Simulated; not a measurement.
# ZnSe (Stilleite, F-43m): phonons and vibrational spectra, part 2 of 2

Aim: the vibrations of ZnSe (Stilleite, F-43m), their spectra, and whether the structure is stable.

DFT PBE, scalar-relativistic, plane waves, PAW.

So far. Step 3 (Tight relaxation): The forces vanish by symmetry and the pressure is 0.007 GPa, within the tolerances set. The cell now holds 23.55 Å³/atom. The relaxed cell has a = 5.733 Å (conventional setting).

### 4. Linear response at the zone centre

The zone centre is the only wavevector solved here; it holds the modes that light can see, as far as symmetry allows. The response to a homogeneous field gives the Born charges and the dielectric tensor.

input.yaml reads:

```yaml
crystal:
  lattice:
    - [0.0, 2.8663043474, 2.8663043474]
    - [2.8663043474, 0.0, 2.8663043474]
    - [2.8663043474, 2.8663043474, 0.0]
  atoms:
    - { symbol: Zn, position: [0.0, 0.0, 0.0] }
    - { symbol: Se, position: [0.25, 0.25, 0.25] }
kpoints:
  mp_grid: { grid: [8, 8, 8] }
hamiltonian:
  xc: pbe
scf:
  occupations: { method: fixed }
output:
  eigenvalues: true
phonons:
  method: dfpt
  dielectric: true
  rigid_motions: translations
```

Run with:

```
dft run input.yaml --threads 8 --pin off --max-ram 15360MiB --backend cpu --events-out ev --progress --plain --runs-dir out
```

Numbers of over 12 decimals in the logs are rounded to 6 here.

Log:

```text
[...]
Crystal: 2 atoms, lattice volume = 47.097 Å³
Basis set: ecut = 420 eV, 941 PW (Γ), exchange–correlation on 60×60×60 points (8 copies of the dense FFT grid, shifted against one another)
Bands: 18, of which v1, the nominal top of the filled ones, is band 14 counted from 1 (13 counted from 0)
Symmetry: 24 space group operations
k-points: 95 of 512 (irreducible under 4 space group operations, time reversal used)
[...]
SCF iter   1: F=—  HF=-8789.536584 eV  |F-HF|=—  |Δ(HF+E_count)|=         —  Δρ=7.96e-4  dr2=5.02e-4  ethr=1.77e-3  ⟨swp⟩=5.0  Hψ=7765  notcnv=0  defer=178
[...]
SCF iter   7: F=-8789.536356 eV  HF=-8789.536356 eV  |F-HF|=9.09e-11  |Δ(HF+E_count)|=   3.63e-9  Δρ=4.64e-7  dr2=7.73e-11  ethr=1.00e-12  ⟨swp⟩=6.9  Hψ=10665  notcnv=0
SCF 1 converged in 7 iterations: F = -8789.536356 eV  dr2 = 7.73e-11
[...]
DFPT response loops at Γ: preconditioner auto → none (the input reference at scf.mixing.eps_inf says where Resta's filter doesn't serve); β = 0.50; Broyden in place of MSR1
── the response to a field inside a basis, on 10×10×10 k-points: an SCF that follows is theirs, and a resumed run solves both again ──
Bands: 15, of which v1, the nominal top of the filled ones, is band 14 counted from 1 (13 counted from 0)
k-points: 110
[...]
Eigensolver: Dense (110 Hₖ)
SCF iter   1: F=—  HF=-8789.535612 eV  |F-HF|=—  |Δ(HF+E_count)|=         —  Δρ=1.65e-4  dr2=5.78e-6  ethr=1.00e-1
[...]
SCF iter   4: F=-8789.535610 eV  HF=-8789.535610 eV  |F-HF|=6.19e-8  |Δ(HF+E_count)|=   1.64e-6  Δρ=1.66e-5  dr2=7.98e-8  ethr=6.98e-9
SCF 1 converged in 4 iterations: F = -8789.535610 eV  dr2 = 7.98e-8
[...]
WARN: field response: ε∞ stands inside a basis, on 10×10×10 points; the force constants stand on the 8×8×8 k-mesh, whose period is 10.57 times the interband length at k = (0.0000, 0.0000, 0.0000), direct gap 1.153 eV, under 14: take them and everything formed from them as unconverged, and compare with a denser kpoints.mp_grid
SCF converged after 7 iterations
Free energy (F): -8789.536356 eV
[...]
Internal energy: -8789.536356 eV  (E = F + TS)
E sigma→0 (E₀):  -8789.536356 eV
Fermi energy:    6.318059 eV
[...]
--- Band table (eV; the first three rows and the last of 95) ---
  k-point 0: bands = [... 10 lower, 0.2367, 6.3181, 6.3181, 6.3181, 7.4709, 12.1373, 12.1373, 12.1373]
  k-point 1: bands = [... 10 lower, 0.2355, 5.0227, 6.1757, 6.1757, 8.4658, 12.0532, 12.3795, 12.3795]
  k-point 2: bands = [... 10 lower, 0.2369, 3.3599, 5.8697, 5.8697, 8.9759, 12.7470, 12.7470, 12.7871]
  k-point 94: bands = [... 10 lower, 0.5101, 1.7995, 3.6955, 3.8133, 11.7117, 11.8014, 13.2110, 14.0344]
--- Phonons (Γ-DFPT): 2 representative perturbations + reference, on 95 of 512 k-points (Σ response iterations 7) ---
  k mesh reduced under 4 symmetry operations, with k and −k counted as one. Each operation leaves every solved perturbation unchanged. A smaller set is not considered because the run solves the response to a homogeneous field
  ASR residual: 1.541e-4 → 0.000e0 eV/Å²; symmetrization residual: 4.071e-6 eV/Å²
  ASR residual per site (eV/Å²): 1.30e-4 1.54e-4
  Γ frequencies (cm⁻¹): 0.00 0.00 0.00 194.56 194.56 194.56
  ε∞ (high-frequency dielectric tensor):
        7.374052     0.000000     0.000000
        0.000000     7.374052     0.000000
        0.000000     0.000000     7.374052
  ε⁰ (static dielectric tensor: ions relaxed, cell fixed):
       10.796675     0.000000     0.000000
        0.000000    10.796675     0.000000
        0.000000     0.000000    10.796675
  ε⁰ − ε∞ (ionic part):
        3.422623     0.000000     0.000000
        0.000000     3.422623     0.000000
        0.000000     0.000000     3.422623
  softest optical mode at Γ: 194.56 cm⁻¹; the repairs (sum rule, projections) moved no ω² at Γ by more than (0.80 cm⁻¹)²
  Born effective charges Z* (e; rows j = field, columns β = displacement):
    site 0:
         2.10609    0.00000    0.00000
         0.00000    2.10609    0.00000
        -0.00000    0.00000    2.10609
    site 1:
        -2.10609   -0.00000   -0.00000
        -0.00000   -2.10609   -0.00000
         0.00000   -0.00000   -2.10609
  Z* charge neutrality: 4.957e-5 e pre-enforcement
  solved inside a basis spanned on kpoints, on 10×10×10 k-points transformed towards the longest dipole: ε∞ is read to err by 2.0e-2, Z* by 1.6e-2 e (field_mesh: kpoints solves on kpoints); Z* is corrected for what the basis lacks
  optical modes at Γ without the LO–TO term, one row a degenerate level:
      ω (cm⁻¹)  modes    IR ((D/Å)²/amu)
        194.56      3             8.5831
  optical modes at Γ + LO–TO along q̂ = [1.0000, 0.0000, 0.0000]:
      ω (cm⁻¹)  modes    IR ((D/Å)²/amu)
        194.56      2             5.7221
        235.43      1             2.8610
  optical modes at Γ + LO–TO along q̂ = [0.0000, 1.0000, 0.0000]:
      ω (cm⁻¹)  modes    IR ((D/Å)²/amu)
        194.56      2             5.7221
        235.43      1             2.8610
  optical modes at Γ + LO–TO along q̂ = [0.0000, 0.0000, 1.0000]:
      ω (cm⁻¹)  modes    IR ((D/Å)²/amu)
        194.56      2             5.7221
        235.43      1             2.8610
```

The job ended after 12 s (8 threads of Arm Neoverse V2, shared host; peak memory 0.8 GiB).

This step gave:

```yaml
sum_rule_residual_before_enforcement: 1.54e-4 eV/Å²
miss_of_the_charge_sum_rule: 4.96e-5 e
estimated_error_of_the_dielectric_tensor: 0.01971
estimated_error_of_the_born_charges: 0.01643 e
point_group: -43m
highest_optical_mode_at_the_zone_centre_no_lo_to_term: 194.6 cm⁻¹
lowest_optical_zone_centre_mode: 194.6 cm⁻¹
mean_high_frequency_dielectric_constant: 7.374
largest_born_charge_third_of_the_trace: 2.106 e
mean_static_dielectric_constant: 10.80
top_of_the_zone_centre_spectrum_with_the_field: 235.4 cm⁻¹
```

Without the LO-TO term. Patterns of degenerate modes are one choice out of their space. Modes at Γ, with each element's share of the kinetic energy:

```tsv
mode	frequency (cm⁻¹)	symmetry	Zn %	Se %
1	0.0	acoustic	45	55
2	0.0	acoustic	45	55
3	0.0	acoustic	45	55
4	194.6	T2	55	45
5	194.6	T2	55	45
6	194.6	T2	55	45
```

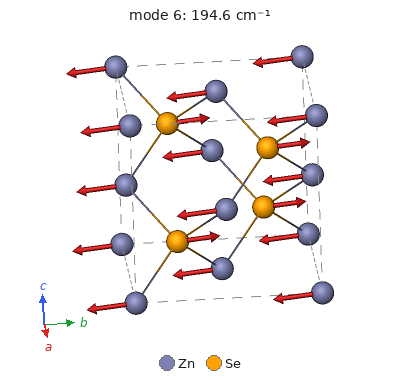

Displacement patterns of mode 6 at Γ; arrows are exaggerated. Bonds to atoms that aren't drawn are left out. Some periodic images of atoms are drawn too.

Optical modes at the zone centre, without and with the macroscopic field of the longitudinal modes; each column is sorted by frequency, so a row need not hold one and the same mode. Modes with and without the field, by row:

```tsv
rank among optical modes	no field (cm⁻¹)	q along (1, 0, 0) (cm⁻¹)
1	194.6	194.6
2	194.6	194.6
3	194.6	235.4
```

Born charge (rows field, columns displacement) (e), principal values of the symmetric part by kind of site:

```tsv
atom	atoms with these values	low	middle	high	mean
Zn1	1	2.11	2.11	2.11	2.11
Se2	1	-2.11	-2.11	-2.11	-2.11
```

In full for Zn1:

```
2.11 0.00 0.00
0.00 2.11 0.00
0.00 0.00 2.11
```

High-frequency dielectric tensor:

```
7.37 0.00 0.00
0.00 7.37 0.00
0.00 0.00 7.37
```

Static dielectric tensor (ions relaxed, fixed cell):

```
10.80  0.00  0.00
 0.00 10.80  0.00
 0.00  0.00 10.80
```

Transverse modes. Infrared lines, with heights relative to the strongest:

```tsv
position (cm⁻¹)	label	relative intensity
195	T2	100
```

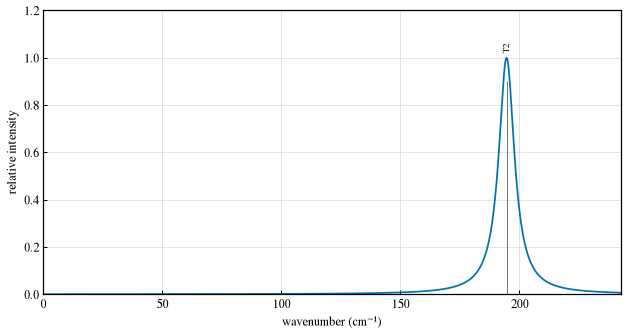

The infrared spectrum, broadened with Lorentzians of width 8 cm⁻¹; bars mark the lines.

Before it was imposed, the acoustic sum rule was missed by 1.5e-4 eV/Å² and the charge sum rule by 5.0e-5 e. Small misses are needed for a sound result but don't prove that mesh and cutoff are converged. The lowest optical mode is real, 195 cm⁻¹.

The log warns of the k mesh: “the force constants stand on the 8×8×8 k-mesh, whose period is 10.57 times the interband length at k = (0.0000, 0.0000, 0.0000), direct gap 1.153 eV, under 14: take them and everything formed from them as unconverged”.

### 5. Summary of results

```json
{
  "space group after relaxation (within 0.01 Å)": "F-43m",
  "volume per atom": "23.5 Å³",
  "gap on the k-mesh": "1.15 eV",
  "highest optical mode at the zone centre (no LO-TO term)": "195 cm⁻¹",
  "top of the zone-centre spectrum with the field": "235 cm⁻¹",
  "lowest optical zone-centre mode": "195 cm⁻¹",
  "mean high-frequency dielectric constant": "7.37",
  "mean static dielectric constant": "10.8",
  "largest Born charge (third of the trace)": "2.11 e",
  "imaginary modes at Γ (the only wavevector solved)": "none"
}
```

What this shows: The structure is stable against zone-centre distortions, since no mode there is imaginary; other wavevectors were not solved, so zone-boundary instabilities are untested. Without the field, the optical modes at Γ form one degenerate level at 195 cm⁻¹. No dispersion was computed. With the macroscopic field of the longitudinal modes the top of the zone-centre spectrum lies at 235 cm⁻¹, against 195 cm⁻¹ without it. Lattice motion raises the mean dielectric constant from 7.374 to 10.80. The strongest infrared line is at 195 cm⁻¹. With the field response the log warns that the k mesh is coarse for the force constants too, so the frequencies may not be converged. These are harmonic frequencies at zero temperature: anharmonic shifts, linewidths and thermal expansion are left out.

[Logs are printed without paths, hosts, clocks, repeated set-up lines and the standing remarks that a program may print on its own settings, such as how far it seeks lower states.]

[Hosts, paths, dates, database ids (printed as entryN), source tags and the programs' standing remarks are cut or masked in the printed files.]
